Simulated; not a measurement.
# Geometry relaxation of H2O

The run: geometry relaxation of H2O. Method and program: RKS PBE0-D4/def2-TZVP.

Figures and captions count atoms from 1; the log counts them from 0 in places.

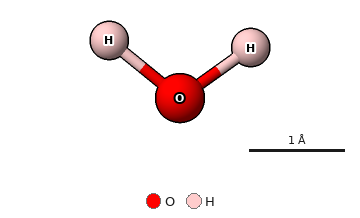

Fig. 1: The starting structure (ball-and-stick view, seen at a tilt). Bond lengths as drawn: H–O 0.96 Å.

### Input file
```yaml
crystal:
  periodic: [false, false, false]
  atoms:
    - {symbol: O, position_ang: [-0.065121, 0.097638, -1.660283]}
    - {symbol: H, position_ang: [-0.455860, 0.672423, -0.997690]}
    - {symbol: H, position_ang: [0.394620, -0.575063, -1.152459]}
basis:
  gaussian: {orbitals: def2-TZVP}
hamiltonian: {xc: pbe0, dispersion: d4}
relax: {f_tol: 0.005, max_steps: 200}
```

Launch command:
```bash
dft run in.yaml --threads 4 --pin off --events-out ev --progress --plain --max-ram 9574MiB
```

### Log
```
Functional definition: PBE0
  name "PBE0"
  cite "Adamo & Barone, J. Chem. Phys. 110, 6158 (1999) doi:10.1063/1.478522"
  cite "Perdew, Burke & Ernzerhof, Phys. Rev. Lett. 77, 3865 (1996) doi:10.1103/PhysRevLett.77.3865"
  parent pbe
  parameter a = 0.25
  parameter kappa = 0.804
  parameter beta = 0.06672455060314922
  exchange = (1 - a)*pbe_x(kappa = kappa, mu = beta*pi^2/3) + a*exact_x
  correlation = pbe_c(beta = beta)
239 factors; their error is unknown
mean field evaluation 1: about -2074.4255 eV, gradient 5.0e1 eV
mean field evaluation 2: about -2069.6246 eV, gradient 7.2e1 eV
mean field evaluation 4: about -2078.3292 eV, gradient 1.6e-1 eV
mean field evaluation 8: about -2078.3328 eV, gradient 2.6e-1 eV
mean field -2078.33282324 eV, -76.3773225096 hartree, gradient 1.3e-5 eV, S^2 0.000000; 0 other end points of the search recorded, 0 dependent functions left out
the calculation of the forces begins
reference -2078.33283729 eV, -76.3773230257 hartree; 5, 5 occupied and 38, 38 virtual orbitals, 239 factors
relax step   1: F+E_penalty+E_count = -2078.33708451 eV  Δ(F+E_penalty+E_count) = +0.000e0 eV  max|allowed force component| = 9.023e-2 eV/Å  Δτ_max = 0.0000 Å  (23 SCF iters, accepted)
these checks for a lower state are left out or cut short: starts, cluster_reference, orbital_swaps, neighbouring_geometries, increment
239 factors; their error is unknown
mean field evaluation 16: about -2078.3294 eV, gradient 2.7e-1 eV
mean field -2078.33298786 eV, -76.3773285593 hartree, gradient 1.2e-5 eV, S^2 0.000000; 0 other end points of the search recorded, 0 dependent functions left out
the calculation of the forces begins
reference -2078.33300189 eV, -76.3773290748 hartree; 5, 5 occupied and 38, 38 virtual orbitals, 239 factors
relax step   2: F+E_penalty+E_count = -2078.33724700 eV  Δ(F+E_penalty+E_count) = -1.625e-4 eV  max|allowed force component| = 5.506e-2 eV/Å  Δτ_max = 0.0013 Å  (28 SCF iters, accepted)
these checks for a lower state are left out or cut short: starts, cluster_reference, orbital_swaps, neighbouring_geometries, increment
239 factors; their error is unknown
mean field -2078.33307646 eV, -76.3773318151 hartree, gradient 1.2e-5 eV, S^2 0.000000; 0 other end points of the search recorded, 0 dependent functions left out
the calculation of the forces begins
reference -2078.33309046 eV, -76.3773323297 hartree; 5, 5 occupied and 38, 38 virtual orbitals, 239 factors
relax step   3: F+E_penalty+E_count = -2078.33733203 eV  Δ(F+E_penalty+E_count) = -8.504e-5 eV  max|allowed force component| = 5.703e-3 eV/Å  Δτ_max = 0.0018 Å  (27 SCF iters, accepted)
these checks for a lower state are left out or cut short: starts, cluster_reference, orbital_swaps, neighbouring_geometries, increment
239 factors; their error is unknown
mean field evaluation 32: about -2078.3295 eV, gradient 2.5e-1 eV
mean field -2078.33307676 eV, -76.3773318261 hartree, gradient 1.2e-5 eV, S^2 0.000000; 0 other end points of the search recorded, 0 dependent functions left out
the calculation of the forces begins
reference -2078.33309076 eV, -76.3773323407 hartree; 5, 5 occupied and 38, 38 virtual orbitals, 239 factors
relax step   4: F+E_penalty+E_count = -2078.33733262 eV  Δ(F+E_penalty+E_count) = -5.812e-7 eV  max|allowed force component| = 9.939e-4 eV/Å  Δτ_max = 0.0001 Å  (27 SCF iters, accepted)
```

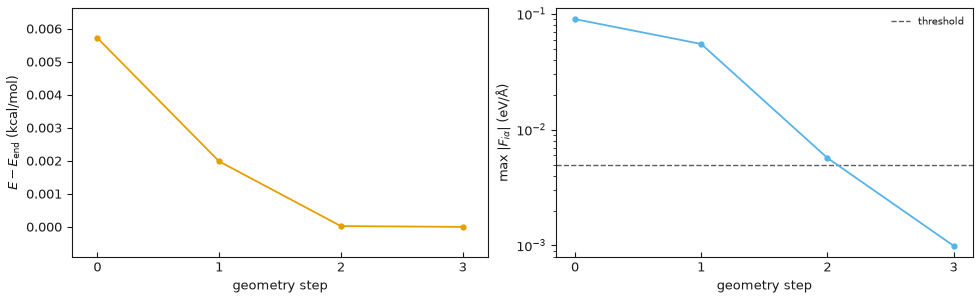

Fig. 2: Progress of the relaxation, step by step (the first geometry is step 0 here and step 1 in the log). The atoms keep their places after the best rigid fit (all moves are under 0.005 Å). The energy falls by 0.01 kcal/mol in 3 geometry steps. Largest force component: 0.09 eV/Å at the start, 0.00099 eV/Å at the end.

```
239 factors; their error is unknown
mean field -2078.33307676 eV, -76.3773318261 hartree, gradient 1.2e-5 eV, S^2 0.000000; 1 other end points of the search recorded, 0 dependent functions left out
the calculation of the forces begins
reference -2078.33309076 eV, -76.3773323407 hartree; 5, 5 occupied and 38, 38 virtual orbitals, 239 factors
Total energy: -2078.33734662 eV, -76.3774887407 hartree
Atom 0 at    -0.064983     0.097444    -1.657314 Å, force     0.000635    -0.000929     0.000592 eV/Å
Atom 1 at    -0.457450     0.674751    -0.998923 Å, force     0.000044    -0.000064     0.000046 eV/Å
Atom 2 at     0.396072    -0.577197    -1.154195 Å, force    -0.000679     0.000994    -0.000639 eV/Å
Dipole moment:     0.025288    -0.035886     0.428278 e Å
```

### Trajectory as extended XYZ (Å, eV, eV/Å), 4 frames, from step=1 to step=4
```
3
Properties=species:S:1:pos:R:3:forces:R:3 step=1 energy=-2078.33709
O    -0.0651    0.0976   -1.6603    0.0014  -0.0019   0.0902
H    -0.4559    0.6724   -0.9977   -0.0106   0.0155  -0.0460
H     0.3946   -0.5751   -1.1525    0.0092  -0.0136  -0.0443
3
Properties=species:S:1:pos:R:3:forces:R:3 step=2 energy=-2078.33725
O    -0.0651    0.0976   -1.6591    0.0024  -0.0034   0.0551
H    -0.4565    0.6734   -0.9982   -0.0059   0.0085  -0.0272
H     0.3952   -0.5760   -1.1532    0.0034  -0.0051  -0.0278
3
Properties=species:S:1:pos:R:3:forces:R:3 step=3 energy=-2078.33733
O    -0.0650    0.0974   -1.6573   -0.0031   0.0046  -0.0043
H    -0.4574    0.6747   -0.9989   -0.0008   0.0011   0.0006
H     0.3960   -0.5771   -1.1542    0.0039  -0.0057   0.0037
3
Properties=species:S:1:pos:R:3:forces:R:3 step=4 energy=-2078.33733
O    -0.0650    0.0974   -1.6573    0.0006  -0.0009   0.0006
H    -0.4575    0.6748   -0.9989    0.0000  -0.0001   0.0000
H     0.3961   -0.5772   -1.1542   -0.0007   0.0010  -0.0006
```

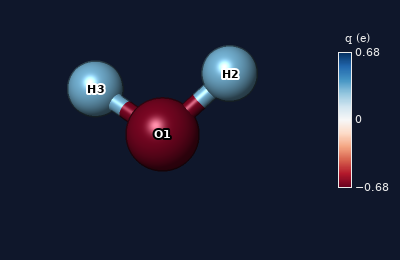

Fig. 3: Mulliken charges, as the colour of each atom (ball-and-stick view, seen at a tilt; atoms are numbered from 1 in the order of the input; Mulliken charges depend strongly on the basis). By element: O −0.65 and H +0.32 e.

### Key numbers

| quantity | value |
| --- | --- |
| outcome | converged |
| total energy | −2078.3373 eV |
| mean-field energy | −2078.3331 eV |
| dispersion energy | −0.0043 eV |
| SCF solution under orbital rotations | stable |
| largest force (length of the vector) at the end | 0.001 eV/Å |
| dipole moment | 2.07 D |
| hardware | 4 threads of Intel Xeon @ 2.50GHz, 15 GiB of memory available, shared host |
| wall time | 0.9 s (CPU time 2.5 s) |
| peak memory | 0.43 GiB |
